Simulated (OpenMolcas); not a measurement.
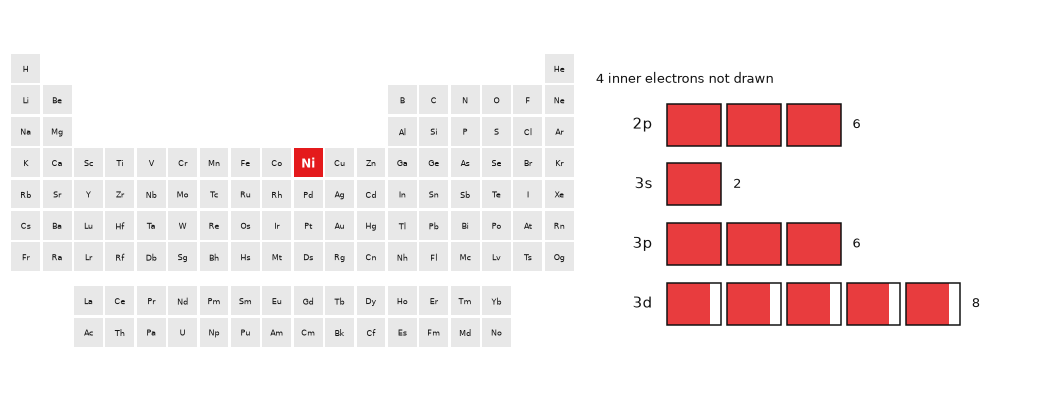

**Figure 1.** Left, the place of nickel in the periodic table; right, the outer shells of the leading configuration of the lowest level: a box for each of the 2l + 1 orbitals, shaded by the share of the shell that is filled, with the electron count at the right.

# Run report: Ni²⁺, multiconfigurational calculation

System: Ni²⁺, among 5 point charges of −2.5 e at 2.25 Å, square pyramid (C4v), axial distortion 1.19, whose field is part of the energies.
Method: state-averaged CASSCF, active space 8 electrons in the shell 3d, basis ANO-RCC-VDZP, DKH2 scalar Hamiltonian, spin-orbit coupling by RASSI with atomic mean-field integrals (OpenMolcas).

### The input
```
&GATEWAY
Coord
1

Ni 0.0 0.0 0.0
Basis=ANO-RCC-VDZP
Group=NoSym
NoMove
AngMom=0.0 0.0 0.0
AMFI
XField
5 Angstrom 0
2.250000 0.000000 0.000000 -2.500000
0.000000 2.250000 0.000000 -2.500000
-2.250000 0.000000 0.000000 -2.500000
0.000000 -2.250000 0.000000 -2.500000
0.000000 0.000000 2.677500 -2.500000
&SEWARD
&RASSCF
FileOrb=start.orb
Symmetry=1
Spin=3
nActEl=8 0 0
Inactive=9
Ras2=5
CIRoot=10 10 1
SDav=10
CIMx=300
Iter=120 100
PrWF=0.3
OrbListing=Nothing
MaxOrb=0
>>> COPY $Project.JobIph JOB001
&RASSCF
FileOrb=start.orb
Symmetry=1
Spin=1
nActEl=8 0 0
Inactive=9
Ras2=5
CIRoot=15 15 1
SDav=15
CIMx=300
Iter=120 100
PrWF=0.3
OrbListing=Nothing
MaxOrb=0
>>> COPY $Project.JobIph JOB002
&RASSI
NrOfJobIphs=2 10 15
1 2 3 4 5 6 7 8 9 10
1 2 3 4 5 6 7 8 9 10 11 12 13 14 15
IphNames
JOB001
JOB002
EJob
SpinOrbit
DIPRint=1.0
SOCoupling=1000.0
Subsets=2
Property=9
'ANGMOM' 1 'ANGMOM' 2 'ANGMOM' 3 'MLTPL  1' 1 'MLTPL  1' 2 'MLTPL  1' 3
'AMFI' 1 'AMFI' 2 'AMFI' 3
SOProperty=3
'ANGMOM' 1 'ANGMOM' 2 'ANGMOM' 3
```

The file start.orb holds starting orbitals from an earlier step. A driver script formed the levels outside the program, from RASSI's spin-orbit matrix and the active-space energies, averaged over the components of each term or state.

Command:
```bash
OMP_NUM_THREADS=1 MOLCAS_MEM=1689 MOLCAS_PROJECT=a pymolcas a.inp > a.log  # once for each step of the input, in one work folder
```

### Output (extracts)
```
--- SEWARD ---
Basis set label: NI.ANO-RCC...5S4P2D1F.

      Electronic valence basis set:
      ------------------
      Associated Effective Charge  28.000000 au
      Associated Actual Charge     28.000000 au
      Nuclear Model: Point charge

      Shell  nPrim  nBasis  Cartesian Spherical Contaminant
         s      21       5        X
         p      15       4        X
         d      10       2                 X
         f       6       1                 X
                  Relativistic Douglas-Kroll-Hess integrals:
                    - DKH order of Hamiltonian: 2
                    - DKH order of Properties : 0
                  Atomic mean-field integrals
--- RASSCF ---
Wave function specifications:
      -----------------------------

      Number of closed shell electrons          18
      Number of electrons in active shells       8
      Max number of holes in RAS1 space          0
      Max nr of electrons in RAS3 space          0
      Number of inactive orbitals                9
      Number of active orbitals                  5
      Number of secondary orbitals              20
      Spin quantum number                      1.0
      State symmetry                             1
Orbital specifications:
      -----------------------

      Symmetry species                           1
                                                 a
      Frozen orbitals                            0
      Inactive orbitals                          9
      Active orbitals                            5
      RAS1 orbitals                              0
      RAS2 orbitals                              5
      RAS3 orbitals                              0
      Secondary orbitals                        20
      Deleted orbitals                           0
      Number of basis functions                 34
      Number of CSFs                            10
      Number of root(s) required                10
      Iter CI   SX   CI       RASSCF       Energy    max ROT     max BLB   max BLB  Level Ln srch  Step   QN
          iter iter root      energy       change     param      element    value   shift minimum  type update
 Nr of preliminary CI iterations:   1
      Total energies have been shifted. Add                -1000.00 au
        1   1    8    0  -523.76916926    0.00E+00  -9.72E-02   14  27 1  3.75E-01*  0.08   0.00    SX    NO
        2   1    9    0  -523.81935268   -5.02E-02*  6.12E-02    9  22 1  2.74E-01*  0.38   0.00    SX    NO
        3   1    8    0  -523.84665430   -2.73E-02* -4.72E-02    8  21 1 -1.92E-01*  0.12   0.00    SX    NO
        4   1    9    0  -523.85360553   -6.95E-03* -4.19E-02    9  22 1  1.62E-01*  0.32   0.00    SX    NO
        5   1    8    0  -523.86154545   -7.94E-03* -1.69E-02    9  22 1 -1.37E-01*  0.14   0.56    LS   YES
        6   1    8    0  -523.87465984   -1.31E-02*  9.59E-03    8  21 1 -1.63E-02*  0.21   1.09    QN   YES
        7   1    7    0  -523.87514178   -4.82E-04*  7.37E-03   12  15 1 -6.91E-03*  0.21   1.78    LS   YES
        8   1    7    0  -523.87525609   -1.14E-04* -5.07E-03    9  22 1  8.05E-03*  0.22   1.02    QN   YES
        9   1    7    0  -523.87533297   -7.69E-05* -2.05E-03   12  25 1 -2.52E-03*  0.21   1.41    LS   YES
       10   1    6    0  -523.87534003   -7.06E-06*  4.61E-04   11  24 1  6.25E-04*  0.21   1.01    QN   YES
       11   1    6    0  -523.87534121   -1.19E-06*  2.38E-04   13  26 1  2.17E-04*  0.21   1.52    LS   YES
       12   1    6    0  -523.87534137   -1.55E-07*  1.15E-04    7  20 1 -1.43E-04*  0.21   1.00    QN   YES
       13   1    5    0  -523.87534140   -2.90E-08* -6.58E-05   12  16 1  3.64E-05   0.21   1.10    QN   YES
       14   1    5    0  -523.87534140   -4.72E-09  -3.00E-05   12  31 1 -1.24E-05   0.21   1.41    QN   YES
      Convergence after 14 iterations
       15   1    5    0  -523.87534140   -6.87E-10  -3.00E-05    7  20 1  4.94E-06   0.21   1.41    QN   YES
      Natural orbitals and occupation numbers for root  1
      sym 1:   1.802253   2.000000   1.802253   1.197747   1.197747
      Natural orbitals and occupation numbers for root  2
      sym 1:   1.802253   1.197747   1.197747   1.802253   2.000000
      Natural orbitals and occupation numbers for root  3
      sym 1:   2.000000   2.000000   1.000000   2.000000   1.000000
::    RASSCF root number  1 Total energy:  -1523.91686854
::    RASSCF root number  2 Total energy:  -1523.91686854
::    RASSCF root number  3 Total energy:  -1523.90742016
::    RASSCF root number  4 Total energy:  -1523.90604885
::    RASSCF root number  5 Total energy:  -1523.89750261
::    RASSCF root number  6 Total energy:  -1523.89750261
::    RASSCF root number  7 Total energy:  -1523.89308071
::    RASSCF root number  8 Total energy:  -1523.83298054
::    RASSCF root number  9 Total energy:  -1523.79257073
::    RASSCF root number 10 Total energy:  -1523.79257073
--- RASSCF ---
Wave function specifications:
      -----------------------------

      Number of closed shell electrons          18
      Number of electrons in active shells       8
      Max number of holes in RAS1 space          0
      Max nr of electrons in RAS3 space          0
      Number of inactive orbitals                9
      Number of active orbitals                  5
      Number of secondary orbitals              20
      Spin quantum number                      0.0
      State symmetry                             1
Orbital specifications:
      -----------------------

      Symmetry species                           1
                                                 a
      Frozen orbitals                            0
      Inactive orbitals                          9
      Active orbitals                            5
      RAS1 orbitals                              0
      RAS2 orbitals                              5
      RAS3 orbitals                              0
      Secondary orbitals                        20
      Deleted orbitals                           0
      Number of basis functions                 34
      Number of CSFs                            15
      Number of root(s) required                15
      Iter CI   SX   CI       RASSCF       Energy    max ROT     max BLB   max BLB  Level Ln srch  Step   QN
          iter iter root      energy       change     param      element    value   shift minimum  type update
 Nr of preliminary CI iterations:   1
      Total energies have been shifted. Add                -1000.00 au
        1   1    7    0  -523.79118485    0.00E+00   3.25E-03   11  24 1 -1.13E-02*  0.20   0.00    SX    NO
        2   1    8    0  -523.79125722   -7.24E-05* -2.33E-03    7  22 1 -1.14E-02*  0.19   0.00    SX    NO
        3   1    7    0  -523.79127023   -1.30E-05* -2.23E-03    7  22 1  8.29E-03*  0.20   0.00    SX    NO
        4   1    7    0  -523.79127972   -9.50E-06* -2.06E-03    7  22 1 -8.10E-03*  0.19   0.00    SX    NO
        5   1    7    0  -523.79128698   -7.26E-06* -9.86E-04    7  22 1  7.36E-03*  0.20   0.52    LS   YES
        6   1    5    0  -523.79132932   -4.23E-05*  7.58E-05   12  15 1 -7.27E-05   0.19   1.00    QN   YES
        7   1    5    0  -523.79132936   -3.33E-08*  7.35E-05   12  19 1  3.80E-05   0.19   1.97    LS   YES
        8   1    5    0  -523.79132937   -1.07E-08* -1.02E-05   11  24 1  4.58E-05   0.19   1.00    QN   YES
        9   1    4    0  -523.79132937   -2.21E-09   3.80E-06   11  24 1  7.37E-06   0.19   1.25    QN   YES
      Convergence after  9 iterations
       10   1    4    0  -523.79132937   -1.74E-10   3.80E-06   12  25 1 -1.66E-06   0.19   1.25    QN   YES
      Natural orbitals and occupation numbers for root  1
      sym 1:   1.903004   1.878772   0.484795   1.878772   1.854657
      Natural orbitals and occupation numbers for root  2
      sym 1:   1.663895   1.336105   1.336105   1.663895   2.000000
      Natural orbitals and occupation numbers for root  3
      sym 1:   1.663895   1.663895   2.000000   1.336105   1.336105
::    RASSCF root number  1 Total energy:  -1523.85273730
::    RASSCF root number  2 Total energy:  -1523.83884018
::    RASSCF root number  3 Total energy:  -1523.83884018
::    RASSCF root number  4 Total energy:  -1523.83324569
::    RASSCF root number  5 Total energy:  -1523.82807947
::    RASSCF root number  6 Total energy:  -1523.82795690
::    RASSCF root number  7 Total energy:  -1523.81789908
::    RASSCF root number  8 Total energy:  -1523.79893298
::    RASSCF root number  9 Total energy:  -1523.79893298
::    RASSCF root number 10 Total energy:  -1523.77467029
::    RASSCF root number 11 Total energy:  -1523.77215733
::    RASSCF root number 12 Total energy:  -1523.75860980
::    RASSCF root number 13 Total energy:  -1523.75860980
::    RASSCF root number 14 Total energy:  -1523.75266778
::    RASSCF root number 15 Total energy:  -1523.61776077
--- RASSI ---
SPIN-FREE ENERGIES:
  (Shifted by EMIN (a.u.) =      -1523.9168685380)

 SF State       Relative EMIN(au)   Rel lowest level(eV)    D:o, cm**(-1)      L_eff

     1             0.0000000000        0.0000000000              0.0000         3.0
     2             0.0000000000        0.0000000000              0.0000         3.0
     3             0.0094483748        0.2571033752           2073.6786         3.0
     4             0.0108196849        0.2944186262           2374.6464         2.7
     5             0.0193659232        0.5269736154           4250.3288         2.9
     6             0.0193659232        0.5269736154           4250.3288         2.9
     7             0.0237878292        0.6472998082           5220.8250         3.0
    11             0.0641312386        1.7450999050          14075.1800         2.6
    12             0.0780283544        2.1232596890          17125.2443         2.2
    13             0.0780283544        2.1232596890          17125.2443         2.2
    14             0.0836228440        2.2754935064          18353.0929         4.0
     8             0.0838879978        2.2827087100          18411.2874         1.5
    15             0.0887890720        2.4160737331          19486.9488         2.2
    16             0.0889116397        2.4194089706          19513.8494         3.7
    17             0.0989694532        2.6930960169          21721.2843         2.1
    18             0.1179355530        3.2091898845          25883.8620         3.9
    19             0.1179355530        3.2091898845          25883.8620         3.9
     9             0.1242978101        3.3823157213          27280.2161         1.2
    10             0.1242978101        3.3823157213          27280.2161         1.2
    20             0.1421982474        3.8694114330          31208.9079         3.8
    21             0.1447112037        3.9377924568          31760.4381         3.9
    22             0.1582587399        4.3064396971          34733.7786         3.9
    23             0.1582587405        4.3064397153          34733.7787         3.9
    24             0.1642007609        4.4681303281          36037.9015         3.9
    25             0.2991077653        8.1391369321          65646.5665         0.1
     Dipole printing threshold changed to   1.00000000E+00

++ Dipole transition strengths (spin-free states):
   -----------------------------------------------
     for osc. strength at least  1.00000000E+00

  ( Max oscillator strength is only    2.8517057131746398E-005 )
--
Eigenvalues of complex Hamiltonian:
   -----------------------------------
  (Shifted by EMIN (a.u.) =      -1523.9168685380)

 SO State       Relative EMIN(au)   Rel lowest level(eV)    D:o, cm**(-1)     J-value

     1            -0.0044768207        0.0000000000              0.0000         1.7
     2            -0.0043488267        0.0034828940             28.0914         1.6
     3            -0.0009426302        0.0961702244            775.6652         2.4
     4            -0.0009426302        0.0961702244            775.6652         2.4
     5             0.0017165459        0.1685300901           1359.2868         2.8
     6             0.0035962133        0.2196784462           1771.8262         1.9
     7             0.0086187177        0.3563477537           2874.1385         3.5
     8             0.0093206943        0.3754495120           3028.2045         2.2
     9             0.0093206943        0.3754495120           3028.2045         2.2
    10             0.0096692183        0.3849333326           3104.6967         3.2
    11             0.0096692183        0.3849333326           3104.6967         3.2
    12             0.0108640278        0.4174457539           3366.9271         1.8
    13             0.0163195353        0.5658976772           4564.2726         3.3
    14             0.0189451809        0.6373451316           5140.5352         2.9
    15             0.0189451809        0.6373451316           5140.5352         2.9
    16             0.0190532975        0.6402871350           5164.2640         2.5
    17             0.0204573077        0.6784921989           5472.4086         2.8
    18             0.0220045886        0.7205958589           5811.9976         2.2
    19             0.0258107984        0.8241681037           6647.3641         2.0
    20             0.0258107984        0.8241681037           6647.3641         2.0
    21             0.0259803284        0.8287812477           6684.5716         1.8
    22             0.0644092842        1.8744864090          15118.7525         2.0
    23             0.0765957314        2.2060965289          17793.3685         1.9
    24             0.0765957314        2.2060965285          17793.3685         1.9
    25             0.0837399708        2.4005011866          19361.3478         1.6
    26             0.0837675930        2.4012528248          19367.4102         2.0
    27             0.0855768812        2.4504860649          19764.5030         1.8
    28             0.0855768811        2.4504860645          19764.5030         1.8
    29             0.0885933527        2.5325684383          20426.5420         1.3
    30             0.0892990954        2.5517726730          20581.4346         1.7
    31             0.0983919868        2.7992028543          22577.0936         1.1
    32             0.1180231987        3.3333953442          26885.6466         2.8
    33             0.1180231987        3.3333953442          26885.6466         2.8
    34             0.1230884799        3.4712286665          27997.3473         1.2
    35             0.1234689942        3.4815829878          28080.8606         1.2
    36             0.1244654712        3.5086985100          28299.5620         1.4
    37             0.1244654712        3.5086985100          28299.5620         1.4
    38             0.1258279906        3.5457745501          28598.6004         1.1
    39             0.1258800532        3.5471912467          28610.0269         1.2
    40             0.1424190447        3.9972401313          32239.9159         3.3
    41             0.1448559852        4.0635526607          32774.7625         3.4
Weights of the five most important spin-orbit-free states for each spin-orbit state.

 SO State  Total energy (au)           Spin-free states, spin, and weights
 -------------------------------------------------------------------------------------------------------
    1        -0.004477       1 1.0  0.4934    2 1.0  0.4934    4 1.0  0.0075    5 1.0  0.0022    6 1.0  0.0022
    2        -0.004349       2 1.0  0.4958    1 1.0  0.4958    5 1.0  0.0036    6 1.0  0.0036   14 0.0  0.0012
    3        -0.000943       2 1.0  0.7146    1 1.0  0.1999    3 1.0  0.0678    4 1.0  0.0114    7 1.0  0.0049
    4        -0.000943       1 1.0  0.7146    2 1.0  0.1999    3 1.0  0.0678    4 1.0  0.0114    7 1.0  0.0049
    5         0.001717       1 1.0  0.3826    2 1.0  0.3826    3 1.0  0.2052    5 1.0  0.0144    6 1.0  0.0144
    6         0.003596       2 1.0  0.4907    1 1.0  0.4907    5 1.0  0.0078    6 1.0  0.0078   15 0.0  0.0017
    7         0.008619       4 1.0  0.8527    6 1.0  0.0697    5 1.0  0.0697   11 0.0  0.0044    1 1.0  0.0015
    8         0.009321       3 1.0  0.8880    1 1.0  0.0365    2 1.0  0.0363    7 1.0  0.0307    5 1.0  0.0036
    9         0.009321       3 1.0  0.8880    2 1.0  0.0365    1 1.0  0.0363    7 1.0  0.0307    6 1.0  0.0036
   10         0.009669       4 1.0  0.8599    6 1.0  0.0610    5 1.0  0.0607    7 1.0  0.0068    2 1.0  0.0053
   11         0.009669       4 1.0  0.8599    5 1.0  0.0610    6 1.0  0.0607    7 1.0  0.0068    1 1.0  0.0053
   12         0.010864       3 1.0  0.7513    1 1.0  0.1131    2 1.0  0.1131    5 1.0  0.0100    6 1.0  0.0100
```

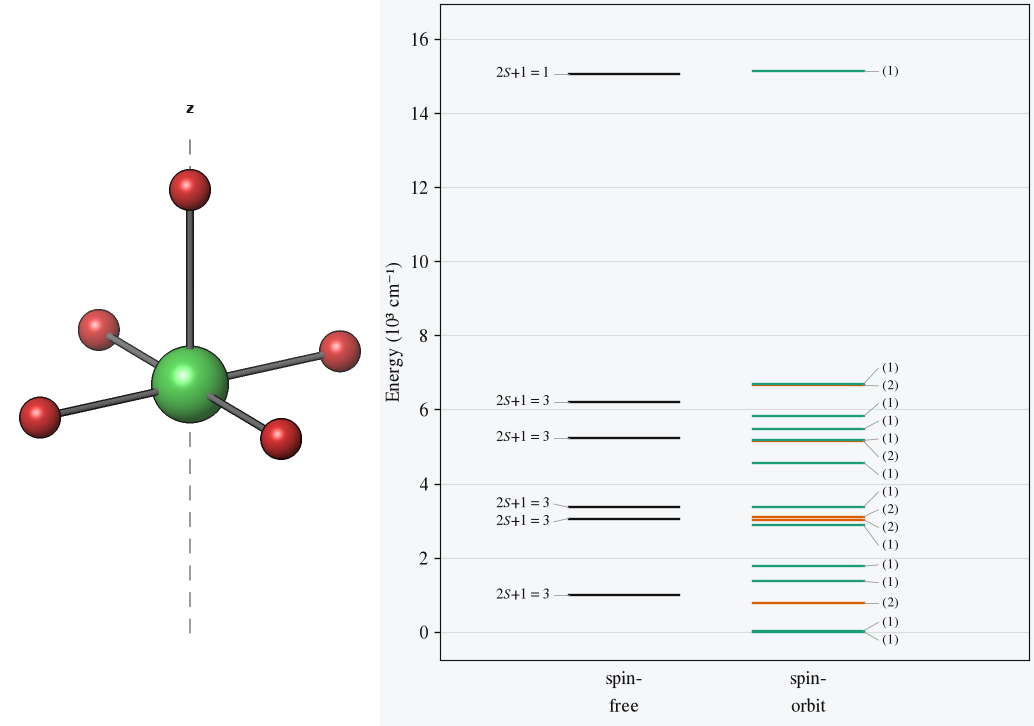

**Figure 2.** Ni²⁺ (3d⁸) among 5 point charges of −2.5 e at 2.25 Å, arranged as: square pyramid (C4v), axial distortion 1.19, with its levels. Labels give the representation in O, Td, D4 or D3 as the site allows (double group for half-integer spin) where it could be assigned and, in brackets, the degeneracy; spin-free states, where drawn, share the zero of the spin-orbit levels. The ground level is non-degenerate, 100 % from states of spin multiplicity 3. The next level lies at 28 cm⁻¹.

### Results in brief

- outcome: converged
- energy of the lowest spin-free term: −1523.91687 hartree
- energy of the lowest spin-orbit level: −1523.92135 hartree
- largest spread among components of a term: 0.0 cm⁻¹
- hardware: 1 thread of Arm Neoverse V2, 24 GiB of memory available, shared host
- wall time: 4.8 s

### Notes

Without dynamic correlation the splittings between terms come out too large, often by 20 to 50 %. Limits: point charges lack covalency, field too small at true ligand charges.
